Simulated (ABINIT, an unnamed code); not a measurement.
# NaCoO2 (R-3m): G0W0 with ABINIT, start to end

Wanted: ground state, empty states, screening and self-energy for NaCoO2 (R-3m).

Method: PBEsol and many-body steps on it, plane waves, in ABINIT 10.8.3.

### Step 1. Set-up

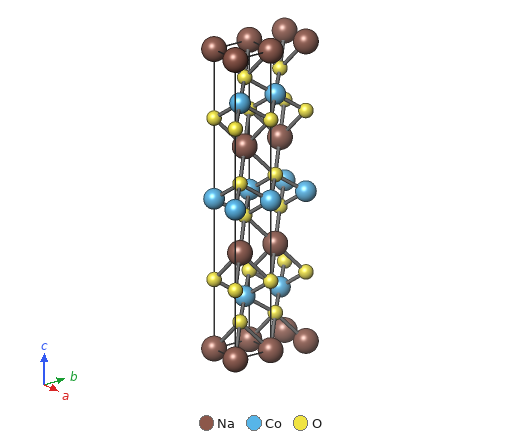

Start, viewed slightly off an axis; sodium brown, cobalt blue, oxygen yellow. 1×2×1 cells are drawn. This picture shows the conventional cell, with its axes. Bonds to atoms that aren't drawn are left out. Some periodic images of atoms are drawn too.

The cell and positions are those that the Materials Project relaxed with its own functionals (PBE, PBE+U or r2SCAN), kept fixed.

### Step 2. Ground state

This step: ABINIT 10.8.3; DFT, PBEsol, plane waves, norm-conserving pseudopotentials.

The ground-state density comes first.

run.abi reads:

```
acell 3*1.0 Angstrom
rprim 
  1.440684582185 0.831779631315 5.146655142004
  -1.440684582185 0.831779631315 5.146655142004
  0.000000000000 -1.663559262711 5.146655141991
ntypat 3
znucl 11 27 8
natom 4
typat 1 2 3 3
xred 
  0.000000000000 0.000000000000 0.000000000000
  0.500000000000 0.500000000000 0.500000000000
  0.230592940000 0.230592940000 0.230592940000
  0.769407060000 0.769407060000 0.769407060000
pp_dirpath "pseudos"
pseudos "Na.upf, Co.upf, O.upf"
ecut 42
ngkpt 8 8 8
nshiftk 1
shiftk 0 0 0
kptopt 1
chksymbreak 0
nband 25
occopt 1
tolvrs 1e-10
nstep 60
prtwf 0
optforces 0
optstress 0
indata_prefix "in"
outdata_prefix "out"
tmpdata_prefix "tmp"
```

Command:

```console
$ OMP_NUM_THREADS=1 mpirun -n 4 abinit run.abi > log
```

Numbers of over 12 decimals in the logs are rounded to 6 here.

The log of the run:

```text
.Version 10.8.3 of ABINIT. v10.8.2 released Aug 2026.

 Symmetries : space group R-3 m (#166); Bravais hR (rhombohedral)
================================================================================
 Values of the parameters that define the memory need of the present run
     intxc =       0    ionmov =       0      iscf =       7    lmnmax =       6
     lnmax =       6     mgfft =      60  mpssoang =       3    mqgrid =    3001
     natom =       4  nloc_mem =       1    nspden =       1   nspinor =       1
    nsppol =       1      nsym =      12    n1xccc =    2501    ntypat =       3
    occopt =       1   xclevel =       2
-    mband =          25        mffmem =           1         mkmem =          17
       mpw =        3260          nfft =      216000          nkpt =          65
================================================================================
  Rough estimation (10% accuracy) of disk space for files :
================================================================================

--------------------------------------------------------------------------------
------------- Echo of variables that govern the present computation ------------
--------------------------------------------------------------------------------
 -outvars: echo values of preprocessed input variables --------
            acell      1.8897261259E+00  1.8897261259E+00  1.8897261259E+00 Bohr

      chksymbreak           0
             ecut      4.20000000E+01 Hartree
-          fftalg         312

              ixc     -116133
              kpt      0.00000000E+00  0.00000000E+00  0.00000000E+00
                       1.25000000E-01  0.00000000E+00  0.00000000E+00
                       2.50000000E-01  0.00000000E+00  0.00000000E+00
                       3.75000000E-01  0.00000000E+00  0.00000000E+00
                       5.00000000E-01  0.00000000E+00  0.00000000E+00
                       1.25000000E-01  1.25000000E-01  0.00000000E+00
                       2.50000000E-01  1.25000000E-01  0.00000000E+00
                       3.75000000E-01  1.25000000E-01  0.00000000E+00
                       5.00000000E-01  1.25000000E-01  0.00000000E+00
   [... 39 further rows ...]
                       5.00000000E-01  2.50000000E-01  2.50000000E-01
                      -3.75000000E-01  2.50000000E-01  2.50000000E-01
                       outvar_i_n : Printing only first  50 k-points.
         kptrlatt        8    0    0      0    8    0      0    0    8
          kptrlen      4.35599887E+01
P           mkmem          17
            natom           4
            nband          25
            ngfft          60      60      60
             nkpt          65
            nstep          60
             nsym          12
           ntypat           3
              occ      2.000000  2.000000  2.000000  2.000000  2.000000  2.000000
                       2.000000  2.000000  2.000000  2.000000  2.000000  2.000000
                       2.000000  2.000000  2.000000  2.000000  2.000000  2.000000
                       2.000000  0.000000  0.000000  0.000000  0.000000  0.000000
                       0.000000
        optforces           0
        optstress           0
            prtwf           0
            rprim      1.4406845822E+00  8.3177963131E-01  5.1466551420E+00
[...]
spgroup         166

           tolvrs      1.00000000E-10

             xred      0.0000000000E+00  0.0000000000E+00  0.0000000000E+00
[...]
znucl       11.00000   27.00000    8.00000

================================================================================

 chkinp: Checking input parameters for consistency.

================================================================================
== DATASET  1 ==================================================================
-   mpi_nproc: 4, omp_nthreads: 1 (-1 if OMP is not activated)

--- !DatasetInfo
iteration_state: {dtset: 1, }
dimensions: {natom: 4, nkpt: 65, mband: 25, nsppol: 1, nspinor: 1, nspden: 1, mpw: 3260, }
cutoff_energies: {ecut:  42.0, pawecutdg:  -1.0, }
electrons: {nelect:   3.80000000E+01, charge:   0.00000000E+00, occopt:   1.00000000E+00, tsmear:   1.00000000E-02, }

 Real(R)+Recip(G) space primitive vectors, cartesian coordinates (Bohr,Bohr^-1):
 R(1)=  2.7224993  1.5718357  9.7257687  G(1)=  0.1836548  0.1060331  0.0342732
 R(2)= -2.7224993  1.5718357  9.7257687  G(2)= -0.1836548  0.1060331  0.0342732
 R(3)=  0.0000000 -3.1436714  9.7257687  G(3)=  0.0000000 -0.2120663  0.0342732
 Unit cell volume ucvol=  2.4971815E+02 bohr^3
 Angles (23,13,12)=  3.08952845E+01  3.08952845E+01  3.08952845E+01 degrees

 getcut: wavevector=  0.0000  0.0000  0.0000  ngfft=  60  60  60
         ecut(hartree)=     42.000   => boxcut(ratio)=   2.01253

--- Pseudopotential description ------------------------------------------------
- Na Generated using ONCVPSP code by D. R. Hamann
- 11.00000   9.00000  180301                  znucl, zion, pspdat
12 -116133 1 -1 2016                          pspcod,pspxc,lmax,lloc,mmax
     nproj     2     2     0
  pspatm : epsatm=    9.32918808
         --- l  ekb(1:nproj) -->
[...]
pspatm: atomic psp has been read  and splines computed

- Co Generated using ONCVPSP code by D. R. Hamann
- 27.00000  17.00000  180301                  znucl, zion, pspdat
12 -116133 2 -1 1388                          pspcod,pspxc,lmax,lloc,mmax
     nproj     2     2     2
  pspatm : epsatm=   18.79313339
         --- l  ekb(1:nproj) -->
[...]
pspatm: atomic psp has been read  and splines computed

- O Generated using ONCVPSP code by D. R. Hamann
-  8.00000   6.00000  180301                  znucl, zion, pspdat
12 -116133 2 -1 936                           pspcod,pspxc,lmax,lloc,mmax
     nproj     2     2     1
  pspatm : epsatm=    6.22910120
         --- l  ekb(1:nproj) -->
[...]
2   -1.335834
 pspatm: atomic psp has been read  and splines computed

   1.54205991E+03                                ecore*ucvol(ha*bohr**3)
--------------------------------------------------------------------------------

_setup2: Arith. and geom. avg. npw (full set) are    3246.619    3246.600

================================================================================

--- !BeginCycle
iteration_state: {dtset: 1, }
solver: {iscf: 7, nstep: 60, nline: 4, wfoptalg: 0, }
tolerances: {tolvrs: 1.00E-10, }

     iter   Etot(hartree)      deltaE(h)  residm     vres2
 ETOT  1  -230.88798539683    -2.309E+02 3.726E-01 3.517E+03
 ETOT  2  -227.86372892368     3.024E+00 2.847E-02 5.863E+04
 ETOT  3  -231.44750910998    -3.584E+00 2.143E-02 2.422E+02
 ETOT  4  -231.45718250890    -9.673E-03 3.191E-02 2.051E+02
 ETOT  5  -231.46335062044    -6.168E-03 4.303E-03 4.730E+00
 ETOT  6  -231.46361410128    -2.635E-04 2.501E-03 1.811E-01
 ETOT  7  -231.46361131990     2.781E-06 1.970E-03 8.751E-02
 ETOT  8  -231.46362918882    -1.787E-05 1.573E-03 8.756E-03
 ETOT  9  -231.46362962308    -4.343E-07 1.354E-03 1.526E-04
 ETOT 10  -231.46362963152    -8.444E-09 1.619E-03 1.030E-05
 ETOT 11  -231.46362963211    -5.882E-10 5.569E-04 2.771E-07
 ETOT 12  -231.46362963213    -1.609E-11 5.145E-04 4.485E-08
 ETOT 13  -231.46362963212     1.990E-12 2.547E-04 2.920E-09
 ETOT 14  -231.46362963213    -5.002E-12 2.504E-04 4.059E-11

 At SCF step   14       vres2   =  4.06E-11 < tolvrs=  1.00E-10 =>converged.

--- !ResultsGS
iteration_state: {dtset: 1, }
comment   : Summary of ground state results
lattice_vectors:
- [  2.7224993,   1.5718357,   9.7257687, ]
- [ -2.7224993,   1.5718357,   9.7257687, ]
- [  0.0000000,  -3.1436714,   9.7257687, ]
lattice_lengths: [  10.22122,   10.22122,   10.22122, ]
lattice_angles: [ 30.895,  30.895,  30.895, ] # degrees, (23, 13, 12)
lattice_volume:   2.4971815E+02
convergence: {deltae: -5.002E-12, res2:  4.059E-11, residm:  2.504E-04, diffor:  0.000E+00, }
etotal    :  -2.31463630E+02
entropy   :   0.00000000E+00
fermie    :   2.48434132E-01
cartesian_stress_tensor: null
pressure_GPa: null
xred      :
- [  0.0000E+00,   0.0000E+00,   0.0000E+00, Na]
- [  5.0000E-01,   5.0000E-01,   5.0000E-01, Co]
- [  2.3059E-01,   2.3059E-01,   2.3059E-01,  O]
- [  7.6941E-01,   7.6941E-01,   7.6941E-01,  O]
cartesian_forces: null
force_length_stats: {min: null, max: null, mean: null, }

 Integrated electronic density in atomic spheres:
 ------------------------------------------------
 Atom  Sphere_radius  Integrated_density
[...]
4        2.00000          6.23128427
================================================================================

 ----iterations are completed or convergence reached----

 Mean square residual over all n,k,spin=   43.900E-08; max=  25.036E-05
 reduced coordinates (array xred) for    4 atoms
       0.000000000000      0.000000000000      0.000000000000
       0.500000000000      0.500000000000      0.500000000000
       0.230592940000      0.230592940000      0.230592940000
       0.769407060000      0.769407060000      0.769407060000
 rms dE/dt=  0.0000E+00; max dE/dt=  0.0000E+00; dE/dt below (all hartree)
    1       0.000000000000      0.000000000000      0.000000000000
    2       0.000000000000      0.000000000000      0.000000000000
    3       0.000000000000      0.000000000000      0.000000000000
    4       0.000000000000      0.000000000000      0.000000000000

 cartesian coordinates (angstrom) at end:
    1      0.000000     0.000000     0.000000
    2     -0.000000    -4.05e-11     7.719983
    3     -0.000000    -1.868e-11     3.560347
    4      0.000000    -6.232e-11    11.879618
 length scales=  1.889726125908  1.889726125908  1.889726125908 bohr
              =  1.000000000000  1.000000000000  1.000000000000 angstroms
 prteigrs : about to open file out_EIG
 Fermi (or HOMO) energy (hartree) =   0.24843   Average Vxc (hartree)=  -0.44621
 Eigenvalues (hartree) for nkpt=  65  k points:
 kpt#   1, nband= 25, wtk=  0.00195, kpt=  0.0000  0.0000  0.0000 (reduced coord)
  -3.23777   -1.89382   -1.89382   -1.89034   -1.62661   -0.60586   -0.59766   -0.59766
  -0.48797   -0.41578   -0.00593    0.04806    0.04806    0.15266    0.16235    0.16235
   0.20534    0.20534    0.24111    0.31624    0.31624    0.38700    0.53731    0.61455
   0.87919
 prteigrs : prtvol=0 or 1, do not print more k-points.

--- !EnergyTerms
iteration_state     : {dtset: 1, }
comment             : Components of total free energy in Hartree
kinetic             :  1.17608001757406E+02
hartree             :  7.42044392558951E+01
xc                  : -4.28557003701401E+01
Ewald energy        : -1.35462547865735E+02
psp_core            :  6.17520152246808E+00
local_psp           : -2.12204631433492E+02
non_local_psp       : -3.89283924985319E+01
total_energy        : -2.31463629632130E+02
total_energy_eV     : -6.29844622781657E+03
band_energy         : -2.42384084494657E+01

== END DATASET(S) ==============================================================
================================================================================

 -outvars: echo values of variables after computation  --------
           etotal     -2.3146362963E+02
            nband          25
             nkpt          65
          spgroup         166
 [... the other variables as echoed above ...]

 Calculation completed.
```

Elapsed: 2.5 min, on 4 MPI ranks of Arm Neoverse V1, shared host; peak memory 0.59 GiB; 9.9 min of CPU time.

This step gave:

```
total energy               : -6298.4462 eV
gap                        : 0.7676 eV
k of the valence top       : 0.5, 0.375, 0.375
k of the conduction bottom : 0.5, 0.25, 0.25
least direct gap           : 0.7864 eV
```

The gap is indirect, with the least direct gap 0.019 eV higher.

(Continued in part 2 of 3.)

[Paths, hosts, dates, memory and timing lines, banners, echoed tables and standing remarks are left out of the program output.]

[Logs are printed without paths, hosts, clocks, repeated set-up lines and the standing remarks that a program may print on its own settings, such as how far it seeks lower states.]

[Runs of the session that timed out or met a known fault of the program may be left out.]

[Hosts, paths, dates, database ids (printed as entryN), source tags and the programs' standing remarks are cut or masked in the printed files.]

[G0W0 gaps are taken among the corrected bands and points alone; a level outside them can change the order at an edge.]

[Where the unnamed code stands beside ABINIT at settings called matched, ABINIT's density can come from a denser mesh and the files from another edition; pairs whose starting gaps differed by over 0.03 eV were left out, so agreement reads better than it is.]
